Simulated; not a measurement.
# GaP: single-point calculation

System: GaP (C222₁, 4 atoms in the cell).
Method: DFT PBEsol, scalar-relativistic, plane waves, PAW, PAW set soft_1, no spin polarisation.

The structure derives from an entry of the Crystallography Open Database. Figures and captions count atoms from 1; the log counts them from 0 in places.

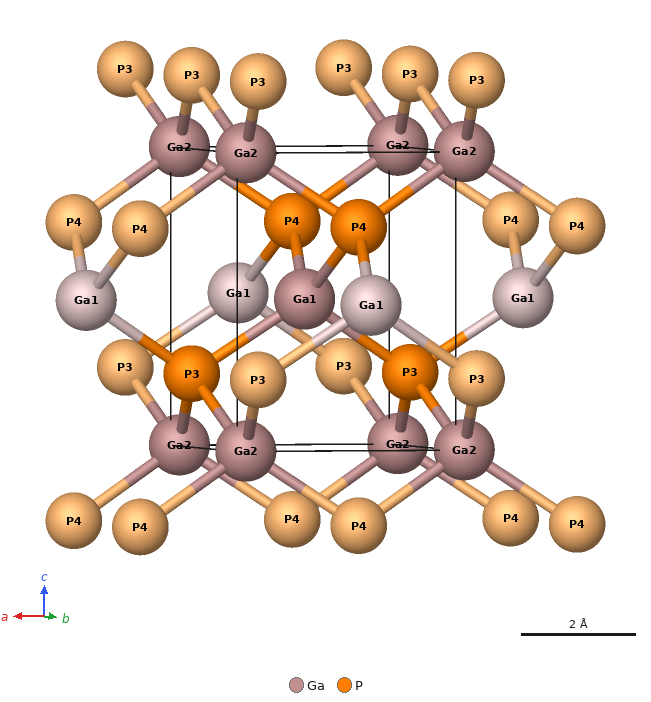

The input geometry (ball-and-stick view of the cell of the calculation, seen at an oblique angle; neighbours outside the cell are drawn fainter; atoms are numbered from 1 in the order of the input). Near neighbours in the crystal (not all of them lie inside the picture): Ga has 4 P at 2.38 to 2.40 Å; P has 4 Ga at 2.38 to 2.40 Å.

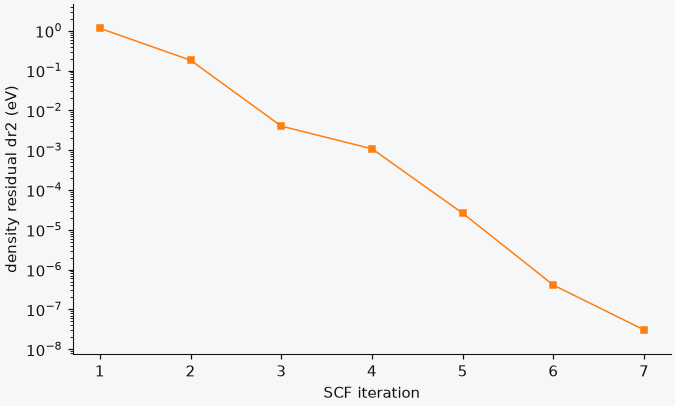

Convergence of the self-consistent field: density residual dr2 against the SCF iteration. The residual falls at every step.

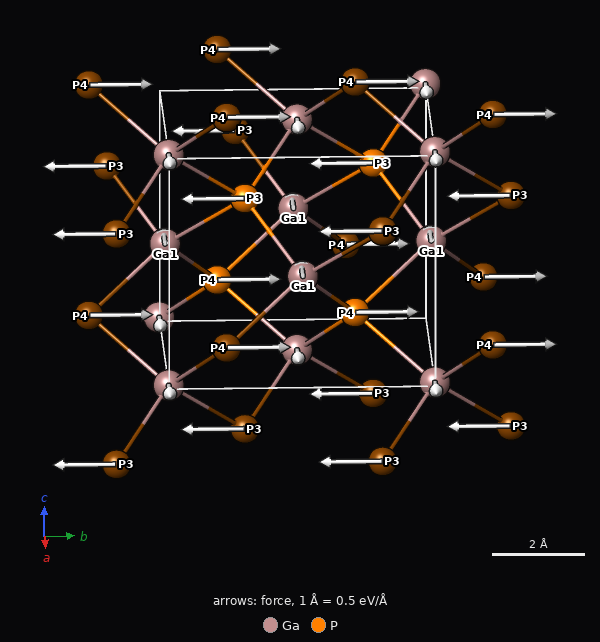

Forces on the atoms as white arrows (ball-and-stick view of the cell 2 times as large as that of the calculation, set on its symmetry axes, seen at an oblique angle; neighbours outside the cell are drawn fainter; atoms are numbered from 1 in the order of the input). The largest act on P3, P4 (0.71 eV/Å); Ga1, Ga2 (0.47 eV/Å). The geometry is not a stationary point of this energy.

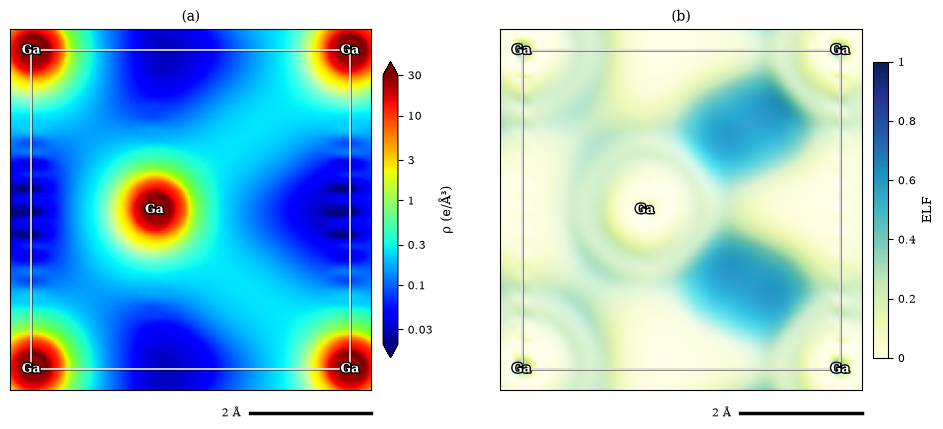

(a) valence charge density (pseudo); (b) ELF on the (010) plane of the conventional cell. Atoms in the plane: Ga. Away from the nuclei the density in this plane falls to 0.01 e/Å³ at its lowest. In a PAW calculation such maps are meaningful between the atoms, not at the nuclei.

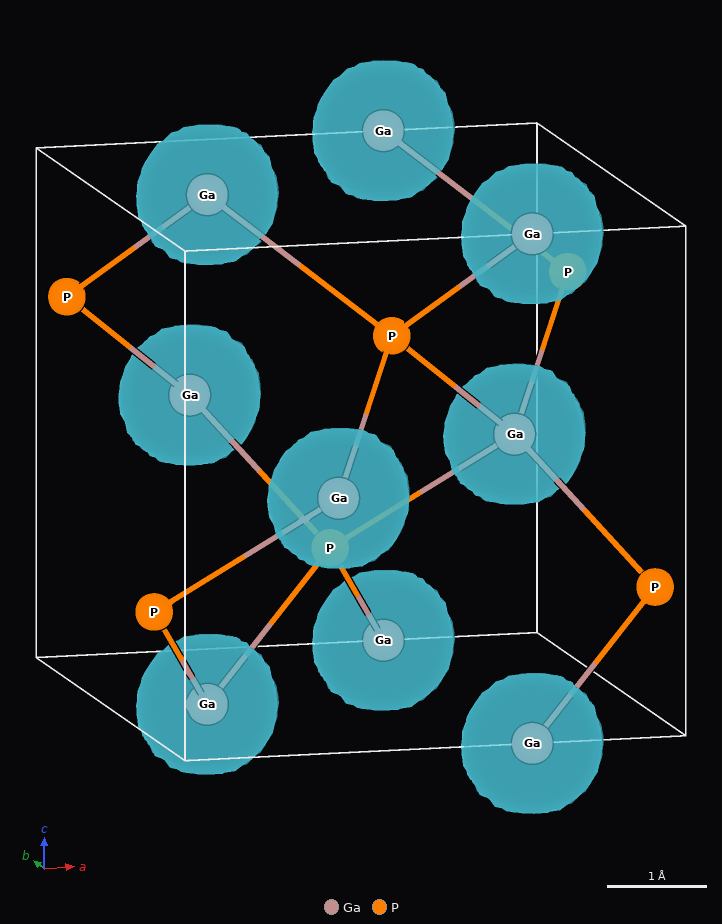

Isosurface of the valence electron density at 1 e/Å³ (cyan), seen slightly off an axis. Sticks mark near contacts. The outline is the cell set on symmetry axes. At this value the density breaks into separate islands; it holds about 50 % of the electrons treated as valence (semicore included). It is pinched off along the Ga–P (2.38 Å) contacts. On the grid the lowest density along these lines, outside the cores, is 0.51 e/Å³ (Ga–P, 2.38 Å).

The input that produced these results follows, with the program's output.

## Input
```yaml
crystal:
  lattice:
    - [0.0, -2.9097985468, -2.6242575679]
    - [0.0, 2.9097985468, -2.6242575679]
    - [5.2485151359, 0.0, 0.0]
  atoms:
    - { symbol: Ga, position: [0.5566293499, 0.5566293499, 0.5] }
    - { symbol: Ga, position: [-0.0566293499, -0.0566293499, 0.0] }
    - { symbol: P, position: [0.0431163837, 0.4568836163, 0.25] }
    - { symbol: P, position: [0.4568836163, 0.0431163837, 0.75] }
basis:
  ecutwfc: 420
kpoints:
  mp_grid: { grid: [8, 8, 6] }
hamiltonian:
  xc: pbesol
  pseudopotentials: { kind: paw, paw: { folder: soft_1 } }
scf:
  occupations: { method: gaussian, width: 0.05 }
output:
  forces: true
  stress: true
  eigenvalues: true
  write_density: true
  write_potential: true
  elf: true
  volumetric_format: npy
```

Launched with:
```bash
dft run input.yaml --threads 1 --pin off --max-ram 2048MiB --backend cpu --events-out ev --progress --plain --runs-dir out
```

## What the program printed
```
Warning: [file] the record states the generating functional pbe (its physics header spells it `PBE`), which answers neither for hamiltonian.xc's functional nor for the pbesol family's — results may be inconsistent (PPs are generated against a specific XC)
Warning: [file] the record states the generating functional pbe (its physics header spells it `PBE`), which answers neither for hamiltonian.xc's functional nor for the pbesol family's — results may be inconsistent (PPs are generated against a specific XC)
Engine: dft, aarch64-unknown-linux-gnu
Pseudopotentials: kind: paw
Pseudopotential: Ga, paw, valence charge 13, recommended cutoff 420 eV (normal), [file]
Pseudopotential: P, paw, valence charge 5, recommended cutoff 420 eV (normal), [file]
Functional definition: PBEsol
  exchange = pbesol_x
  correlation = pbesol_c
Crystal: 4 atoms, lattice volume = 80.156 Å³
Basis set: ecut = 420 eV, 1569 PW (Γ), exchange–correlation on 54×54×72 points (8 copies of the dense FFT grid, shifted against one another)
Bands: 22, of which v1, the nominal top of the filled ones, is band 18 counted from 1 (17 counted from 0)
Symmetry: 4 space group operations
Space group: C2221 (ITA 20), of the structure as read, at distance tolerance 4.3e-5 Å
k-points: 84 of 384 (time reversal used)
Non-local potential: Ga, projectors of the file, l = 0: 2, l = 1: 2, l = 2: 3, l = 3: 1
Non-local potential: P, projectors of the file, l = 0: 2, l = 1: 2, l = 2: 1
PAW form: soft (Blöchl's): semilocal exchange-correlation on the pseudo side does not see the compensation charge
PAW frozen core: Ga, regenerated for the run's functional, and the local potential with it (the file was generated under x = pbe(κ = 0.804, μ = 0.2195149727645171), c = pbe(β = 0.06672455060314922))
PAW frozen core: P, regenerated for the run's functional, and the local potential with it (the file was generated under x = pbe(κ = 0.804, μ = 0.2195149727645171), c = pbe(β = 0.06672455060314922))
PAW one-centre angular grid: Ga, 590 points (default); XC on 64 Gauss nodes
PAW one-centre angular grid: P, 110 points (default); XC on 64 Gauss nodes
Initial density: superposition of atomic densities (chi_scale 0.1, normalization cell, long waves kept (reshape's long-wave potential 0.00 eV rms))
Initial wavefunctions: pseudopotential atomic-orbital guess
Functional: x = pbesol(κ = 0.804, μ = 0.12345679012345678), c = pbesol(β = 0.046)
SCF iter   1: F=—  HF=-8967.950328 eV  |F-HF|=—  |Δ(HF+E_count)|=         —  Δρ=4.33e-2  dr2=1.15e0  ethr=3.10e-3  ⟨swp⟩=7.0  Hψ=9952  notcnv=0
preconditioner: auto → none  [insulator: Δε(μ)=0.982 eV  Ē_g=13.494 eV  σ=0.050 eV  W_gap=1.00  n_scr=16 (ndim 8)  ℏωp=24.9 eV  f_vac=0.000  D(μ)=0.00/eV (n_scr^D=0)  ε∞_Penn≈4.4]
SCF iter   2: F=—  HF=-8967.684790 eV  |F-HF|=—  |Δ(HF+E_count)|=   2.66e-1  Δρ=2.11e-2  dr2=1.81e-1  ethr=3.10e-3  ⟨swp⟩=2.0  Hψ=2885  notcnv=0
SCF iter   3: F=—  HF=-8967.660926 eV  |F-HF|=—  |Δ(HF+E_count)|=   2.39e-2  Δρ=2.13e-3  dr2=4.01e-3  ethr=5.04e-4  ⟨swp⟩=3.0  Hψ=3664  notcnv=0
SCF iter   4: F=—  HF=-8967.658468 eV  |F-HF|=—  |Δ(HF+E_count)|=   2.46e-3  Δρ=1.73e-3  dr2=1.08e-3  ethr=1.11e-5  ⟨swp⟩=2.0  Hψ=3696  notcnv=0
SCF iter   5: F=—  HF=-8967.657870 eV  |F-HF|=—  |Δ(HF+E_count)|=   5.98e-4  Δρ=2.85e-4  dr2=2.61e-5  ethr=2.99e-6  ⟨swp⟩=2.2  Hψ=3331  notcnv=0
SCF iter   6: F=—  HF=-8967.657857 eV  |F-HF|=—  |Δ(HF+E_count)|=   1.29e-5  Δρ=2.75e-5  dr2=4.09e-7  ethr=7.24e-8  ⟨swp⟩=3.0  Hψ=3389  notcnv=0
SCF iter   7: F=-8967.657857 eV  HF=-8967.657857 eV  |F-HF|=2.14e-8  |Δ(HF+E_count)|=   1.00e-8  Δρ=4.55e-6  dr2=3.06e-8  ethr=2.78e-10  ⟨swp⟩=12.2  Hψ=14836  notcnv=0
SCF 1 converged in 7 iterations: F = -8967.657857 eV  dr2 = 3.06e-8
  greatest PAW one-centre occupation: 0.994 electrons in one spin orbital (limit 2), on the Ga atom at site 0 (counted from 0), in its partial waves of l = 2
SCF converged after 7 iterations
Free energy (F): -8967.657857 eV
Harris-Foulkes:  -8967.657857 eV  (|F-HF|=2.14e-8)
Internal energy: -8967.657857 eV  (E = F + TS)
E sigma→0 (E₀):  -8967.657857 eV
Fermi energy:    7.758765 eV
--- Per-component energies (eV) ---
  E_band       = -115.848338
  E_kinetic    = 359.737353
  E_local      = -3320.845234  (includes V_loc(G=0)·N_el)
  E_nonlocal   = -118.990742
  E_hartree    = 2013.758600
  E_xc         = -269.462965
  E_vxc        = -233.587313  (∫ρ·V_xc dr)
  E_paw        = -4990.639685  (= ΣΔE_a)
  E_vpaw       = -829.680839  (= ΣTr[D̂ρ^β])
  E_aug_tail   = -0.000429  (compensation charges beyond the density's cutoff)
  E_ewald      = -2643.032905
  E_core_change = 1.818150  (= ΣΔE_core)
  E_smearing   = -0.000000  (= −TS)
  E_closure    = 0.000000  (closes the sum)
  Σ components = -8967.657857   (vs F -8967.657857, Δ=0.00e0)
--- Forces (eV/Å), atoms counted from 1 ---
  atom   1  Ga     0.00000000     0.00000000     0.47496916
  atom   2  Ga     0.00000000     0.00000000    -0.47496916
  atom   3  P     -0.00000000     0.71163626     0.00000000
  atom   4  P      0.00000000    -0.71163626    -0.00000000
  max |Σ_I F_I| component: 1.39e-17 eV/Å
--- Stress (GPa, compression-positive) ---
        1.393223       0.000000       0.000000
        0.000000      -8.221950       0.000000
        0.000000       0.000000       1.413325
  P = ⅓ Tr σ = -1.8051 GPa (-18.051 kbar)
--- Band table (eV; the first three rows and the last of 84) ---
  k-point 0: bands = ["-7.5540", "-7.4886", "-7.4573", "-7.4414", "-7.4311", "-7.4250", "-7.3846", "-7.3784", "-7.3691", "-7.3427", "-5.3728", "-2.2141", "0.6419", "4.1515", "4.4543", "6.5894", "6.8689", "7.4532", "8.2734", "8.5505", "9.1489", "10.8371"]
  k-point 1: bands = ["-7.5510", "-7.4847", "-7.4731", "-7.4376", "-7.4263", "-7.4200", "-7.3971", "-7.3781", "-7.3631", "-7.3439", "-5.2452", "-2.6651", "1.2053", "4.2712", "4.5716", "6.3329", "6.4555", "6.6835", "8.4513", "8.9850", "9.4491", "10.6737"]
  k-point 2: bands = ["-7.5413", "-7.4997", "-7.4729", "-7.4335", "-7.4285", "-7.4100", "-7.4075", "-7.3827", "-7.3567", "-7.3473", "-4.8702", "-3.4934", "2.3653", "4.6067", "4.8982", "5.1068", "5.7870", "6.1104", "8.6980", "9.3570", "9.7024", "10.4561"]
  k-point 83: bands = ["-7.5609", "-7.5609", "-7.4435", "-7.4435", "-7.3979", "-7.3979", "-7.3869", "-7.3869", "-7.3515", "-7.3515", "-2.3124", "-2.3124", "0.4886", "0.4886", "3.5277", "3.5277", "3.7094", "3.7094", "11.0201", "11.0201", "12.8132", "12.8132"]
```

## Results in brief

```json
{"quantity": "outcome", "value": "converged"}
{"quantity": "space group (tolerance 0.01 Å)", "value": "C222₁ (20)"}
{"quantity": "electrons treated", "value": "36"}
{"quantity": "free energy", "value": "−8967.6579 eV"}
{"quantity": "Fermi energy", "value": "7.759 eV"}
{"quantity": "gap on the k-point mesh", "value": "0.61 eV"}
{"quantity": "pressure", "value": "−1.81 GPa"}
{"quantity": "largest force (length of the vector)", "value": "0.712 eV/Å"}
{"quantity": "hardware", "value": "1 thread of Arm Neoverse N1, 98 GiB of memory available, shared host"}
{"quantity": "wall time", "value": "36 s"}
{"quantity": "peak memory", "value": "0.37 GiB"}
```

## Remarks

Warnings of the run: the PAW datasets were made with another functional.
